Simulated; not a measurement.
## C (Fd-3m, 2 atoms in the cell): mode 4 T2g against carriers, fitted and tested on a withheld row

System: C (Fd-3m, 2 atoms in the cell), 2 C in the cell. Cell as run: a = 2.497, b = 2.497, c = 2.497 Å, angles 60.0, 60.0, 60.0°, 2 atoms. From the study “C (Fd-3m, 2 atoms in the cell): zone-centre modes against carrier density”.

Method: DFT LDA, scalar-relativistic, plane waves, PAW; PAW set soft_1. Settings shared by all rows: cutoff 420 eV. At 2 and 10 × 10²⁰ cm⁻³ the coarser mesh moves the optical modes by up to 0.14 cm⁻¹, a measure of the error left by the mesh there. The response is adiabatic: the carriers follow the ions at once. Where they cannot, as for a zone-centre mode faster than their scattering, measured shifts differ, and line shapes are not given here. The background stands for dopants without their size, scattering or local bonds, and the cell is that of the neutral crystal, although carriers also change the volume at rest, which would shift the modes as well. These are harmonic frequencies of a static lattice, with warm electrons: anharmonic shifts, linewidths and thermal expansion are left out.

Electrons count positive and holes negative; without the LO-TO term; modes are tracked from the neutral crystal by their patterns, and those within 0.3 cm⁻¹ of each other stand once; the cell of the neutral crystal is kept and the atoms are relaxed where symmetry leaves them free; all runs use 42×42×42 k points and Fermi-Dirac smearing of 0.03 eV.

Computed values, one withheld:

```tsv
carriers (10²⁰ cm⁻³)	mode 4 T2g (cm⁻¹)
0	1322.59
1	1321.92
2	1321.26
4	?
6	1318.56
10	1315.70
15	1312.21
```

**Question.** Fit the rows given and predict the mode 4 T2g at carriers = 4 10²⁰ cm⁻³.

**Law.** No simple law fixes the shift; it is smooth in the density once the band edge is well sampled, so an empirical parabola is fitted to the doped rows. In symbols, ω = c0 + c1 x + c2 x², x in 10²⁰ cm⁻³, with mode 4 T2g in cm⁻¹.

**Fit.** Least squares on 5 rows gives c0 = 1322.61, c1 = -0.67249 and c2 = -0.0014298.

```tsv
carriers (10²⁰ cm⁻³)	computed	fit	computed − fit
1	1321.92	1321.936	-0.016
2	1321.26	1321.259	0.001
6	1318.56	1318.524	0.036
10	1315.70	1315.742	-0.042
15	1312.21	1312.201	0.009
```

At x = 4 the slope c1 + 2 c2 x is -0.684 cm⁻¹ for each 10²⁰ cm⁻³.

**Prediction.** At carriers = 4 10²⁰ cm⁻³ the law predicts 1319.897 cm⁻¹. The computed value is 1319.92 cm⁻¹, 0.023 above the prediction (under 0.1 % of it). The row lies between fitted rows, so this is an interpolation. The miss is about equal to the rms residual of the fit, 0.026.

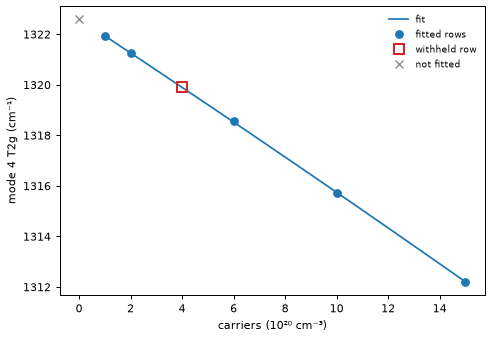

The rows, the fitted law and the withheld row.

Wall times in the study that this comes from, which may hold more runs than are used here (LDA, C, 2 atoms, cutoff 420 eV), all on 8 threads of Intel Xeon at 2.70GHz, shared host:

| run | charge | k-mesh | runs | wall time |
| --- | --- | --- | --- | --- |
| cell relaxation | 0 | 10×10×10 to 12×12×12 | 3 | 0.63 to 0.92 s each |
| SCF | -0.016516 to 0 | 42×42×42 | 7 | 2.2 to 3.4 s each |
| DFPT phonons | -0.016516 to 0 | 34×34×34 to 42×42×42 | 9 | 14 to 26 s each |

[Logs are printed without paths, hosts, clocks, repeated set-up lines and the standing remarks that a program may print on its own settings, such as how far it seeks lower states.]

[Hosts, paths, dates, database ids (printed as entryN), source tags and the programs' standing remarks are cut or masked in the printed files.]
